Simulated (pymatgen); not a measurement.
# CaC₂: X-ray and neutron lines compared

CaC₂ in the tetragonal space group I4/mmm, a = 3.869 Å and c = 6.404 Å (computed by DFT). The two patterns below are simulations from the same structure, for Co Kα radiation (1.7903 Å) and neutrons of 1.494 Å (without magnetic scattering). The axis d doesn’t depend on the wavelength, so lines of the same planes stand at the same place.

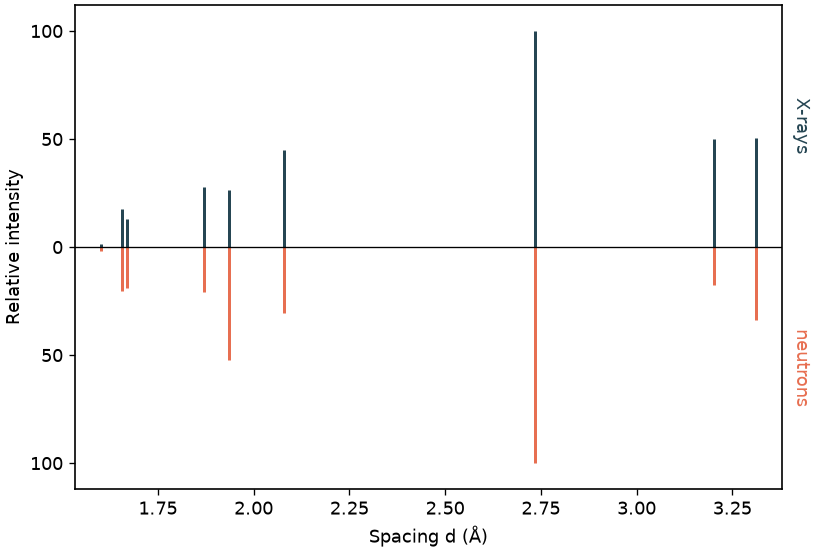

(110), at d = 2.736 Å, is the strongest line with both in the range shown. (200) goes from 26 % with X-rays to 52 % with neutrons. (002) goes from 50 % with X-rays to 18 % with neutrons. X-rays scatter from electrons, so Ca with 20 of them outweighs C with 6, and the atoms' scattering falls off towards small d. Neutrons scatter from nuclei, without such a fall-off, and with scattering lengths that have nothing to do with the number of electrons: 4.7 fm for Ca and 6.6 fm for C. The X-ray pattern was computed with B factors of 1.6 to 2.4 Å², the neutron pattern with the atoms at rest. Both patterns are scaled to their strongest line in the range shown; lines under about 1 % are missing. The structure is taken as given: this run doesn't tell whether it is the form that the compound takes at room conditions.

Wall times of the underlying runs (pymatgen, CaC2), all on 1 thread of Arm Neoverse V1, shared host:

| run | wall time |
| --- | --- |
| X-ray powder pattern | 1.4 s |
| neutron powder pattern | 1.5 s |
